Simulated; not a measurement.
## Ga: 7 runs along one coordinate

System: Ga (1 atom in the cell).
Method: Kohn-Sham DFT of a periodic cell, LDA, all-electron LAPW, scalar-relativistic, no spin polarisation.

The 7 runs differ only in the geometry, by an even scaling of the cell at fixed fractional positions. The structure derives from a Materials Project entry.

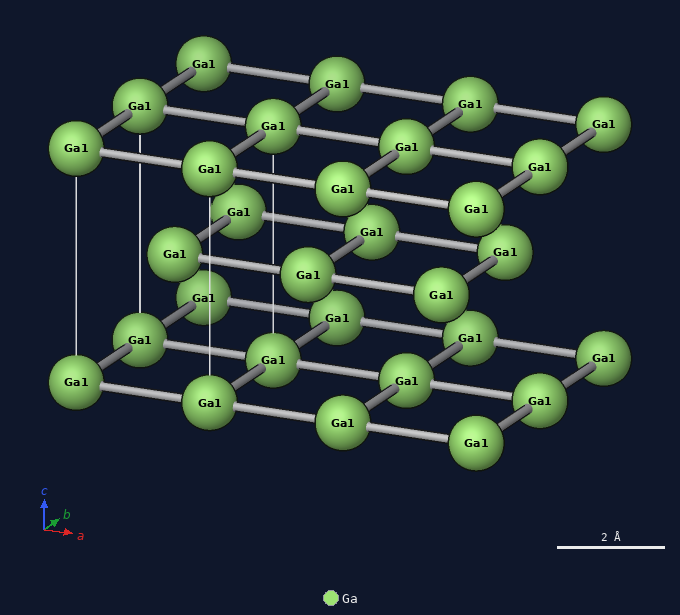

Figure 1. The structure of run 4 (ball-and-stick view of the cell 2 times as large as that of the calculation, set on its symmetry axes, repeated 3 × 2 × 1, seen at an oblique angle; atoms are numbered from 1 in the order of the input). An atom can appear more than once, as a periodic image.

## Input of run 4
```yaml
crystal:
  lattice:
    - [-1.3843987196, 1.3843987196, 2.3112238365]
    - [1.3843987196, -1.3843987196, 2.3112238365]
    - [1.3843987196, 1.3843987196, -2.3112238365]
  atoms:
    - { symbol: Ga, position: [0.0, 0.0, 0.0] }
kpoints:
  mp_grid: { grid: [13, 13, 13] }
scf:
  occupations: { method: fermi_dirac, width: 0.05 }
hamiltonian:
  xc: lda
  pseudopotentials: { kind: all_electron, lapw: { basis_error: 0.001 } }
output:
  forces: true
  stress: true
  eigenvalues: true
```

Command:
```bash
dft run input.yaml --threads 1 --pin off --max-ram 3072MiB --backend cpu --events-out ev --progress --plain --runs-dir out
```

Run 5 differs from it as follows:
```diff
-    - [-1.3843987196, 1.3843987196, 2.3112238365]
-    - [1.3843987196, -1.3843987196, 2.3112238365]
-    - [1.3843987196, 1.3843987196, -2.3112238365]
+    - [-1.3935671902, 1.3935671902, 2.3265304007]
+    - [1.3935671902, -1.3935671902, 2.3265304007]
+    - [1.3935671902, 1.3935671902, -2.3265304007]
```

## Results, with one run withheld

```tsv
run	volume per atom (Å³)	free energy per atom, from the lowest run given (meV)	pressure (GPa)
1	16.655	1.98	1.68
2	17.010	0.00	0.15
3	17.364	1.19	−1.19
4	17.718	5.14	−2.36
5	18.073	?	?
6	18.427	19.93	−4.23
7	18.781	30.14	−4.97
```

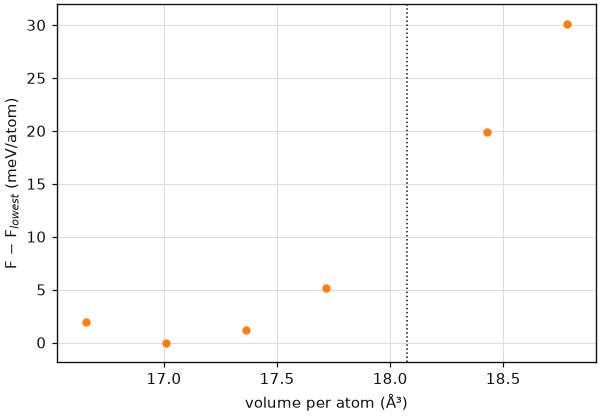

Figure 2. Free energy per atom of the runs given; the dotted line marks run 5.

Fit the runs given and predict run 5.

A cubic polynomial in V^(−2/3) (the Birch–Murnaghan form), fitted to the 6 runs given, misses them by under 0.01 meV per atom. With x = V^(−2/3) − 0.14761 Å⁻², it reads F = 3.9626 − 2338.4 x + 3.3635e+05 x² + 2.0507e+06 x³ (meV per atom). At run 5 it gives 11.51 meV per atom, and the run itself gives 11.51. The slope of the fit gives a pressure −dF/dV of −3.36 GPa there, and the run prints −3.36 GPa. The fit has its minimum at 17.046 Å³ per atom, where V d²F/dV² gives 68 GPa. Cell shape and fractional positions are held, so this is the stiffness under even scaling; the relaxed bulk modulus wasn't computed.

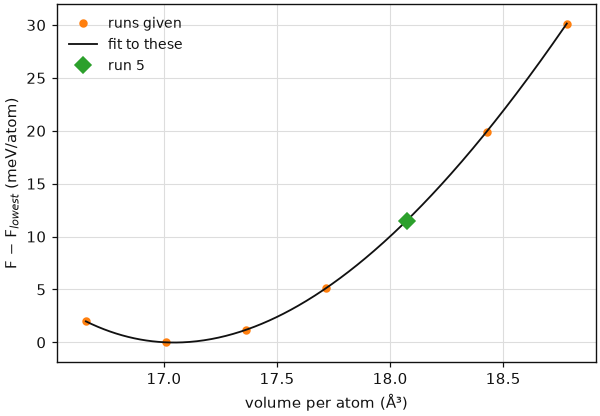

Figure 3. The fit and the withheld run.

## Output, shortened to warnings, some set-up lines, iterations and results (run 5)
```
Basis set: ecut = 234.0981498245124 eV, 145 PW (Γ), FFT grids on a1+a3, a2+a3, a3, exchange–correlation at level 2
Symmetry: 16 space group operations
k-points: 196 of 2197
Initial density: superposition of atomic densities (chi_scale 0.1, normalization cell)
[...]
SCF iter   1: F=—  HF=-52823.911643 eV  |F-HF|=—  |Δ(HF+E_count)|=         —  Δρ=9.68e-3  dr2=1.04e-2  ethr=4.92e-5  ⟨swp⟩=3.1  Hψ=20361  notcnv=0
SCF iter   2: F=—  HF=-52823.876950 eV  |F-HF|=—  |Δ(HF+E_count)|=   3.47e-2  Δρ=5.23e-3  dr2=3.56e-3  ethr=4.92e-5  ⟨swp⟩=2.0  Hψ=8729  notcnv=0
SCF iter   3: F=—  HF=-52823.870183 eV  |F-HF|=—  |Δ(HF+E_count)|=   6.77e-3  Δρ=3.96e-3  dr2=2.17e-3  ethr=1.69e-5  ⟨swp⟩=2.0  Hψ=8317  notcnv=0
SCF iter   4: F=—  HF=-52823.869073 eV  |F-HF|=—  |Δ(HF+E_count)|=   1.11e-3  Δρ=2.22e-3  dr2=7.45e-4  ethr=1.03e-5  ⟨swp⟩=2.0  Hψ=8321  notcnv=0
SCF iter   5: F=—  HF=-52823.868871 eV  |F-HF|=—  |Δ(HF+E_count)|=   2.01e-4  Δρ=5.48e-4  dr2=5.23e-5  ethr=2.49e-7  ⟨swp⟩=2.0  Hψ=14112  notcnv=0
SCF iter   6: F=—  HF=-52823.868864 eV  |F-HF|=—  |Δ(HF+E_count)|=   6.83e-6  Δρ=8.16e-5  dr2=1.47e-6  ethr=2.49e-7  ⟨swp⟩=2.0  Hψ=8319  notcnv=0
SCF iter   7: F=-52823.868864 eV  HF=-52823.868864 eV  |F-HF|=1.15e-9  |Δ(HF+E_count)|=   1.83e-7  Δρ=1.40e-5  dr2=4.21e-8  ethr=6.98e-9  ⟨swp⟩=2.0  Hψ=8319  notcnv=0
SCF 1 converged in 7 iterations: F = -52823.868864 eV  dr2 = 4.21e-8
SCF converged after 7 iterations
Free energy (F): -52823.868864 eV
Harris-Foulkes:  -52823.868864 eV  (|F-HF|=1.15e-9)
Internal energy: -52823.865359 eV  (E = F + TS)
E sigma→0 (E₀):  -52823.867111 eV
Entropy (-TS):   -0.003506 eV (-3.506 meV/atom)
Fermi energy:    12.021594 eV
--- Per-component energies (eV) ---
  E_band       = -759.005038
  E_kinetic    = 53840.834125
  E_xc         = -1982.004528
  E_electrostatic = -104682.694956  (all electrons and nuclei)
  E_smearing   = -0.003506  (= −TS)
  E_closure    = 0.000000  (closes the sum)
  E_atoms      = -52820.322739  (free atoms, spherical and without spin; not in F)
  Σ components = -52823.868864   (vs F -52823.868864, Δ=0.00e0)
  Basis errors (estimates in eV, not in F): energy 2.7e-4 per atom: plane waves 2.6e-4 (1.4e-4 summed), levels above the bands 3.5e-130, relativity 1.3e-9, radial functions 9.7e-6, core shells 2.6e-11; eigenvalues (radial functions only) 1.1e-4; not estimated: angular momenta, meshes, grids; target …
--- Forces (eV/Å), atoms counted from 1 ---
  atom   1  Ga    -0.00000000     0.00000000    -0.00000000
  max |Σ_I F_I| component: 4.93e-32 eV/Å
--- Stress (GPa, compression-positive) ---
       -3.504441       0.000000       0.000000
        0.000000      -3.504441      -0.000000
        0.000000      -0.000000      -3.082337
  P = ⅓ Tr σ = -3.3637 GPa (-33.637 kbar)
```

Cost: 7 timed runs behind this (LDA single point) needed 11 to 12 s of wall time each (median 11 s), on one thread of Arm Neoverse V1. The hosts were shared, so the times are rough. The program was a development build.
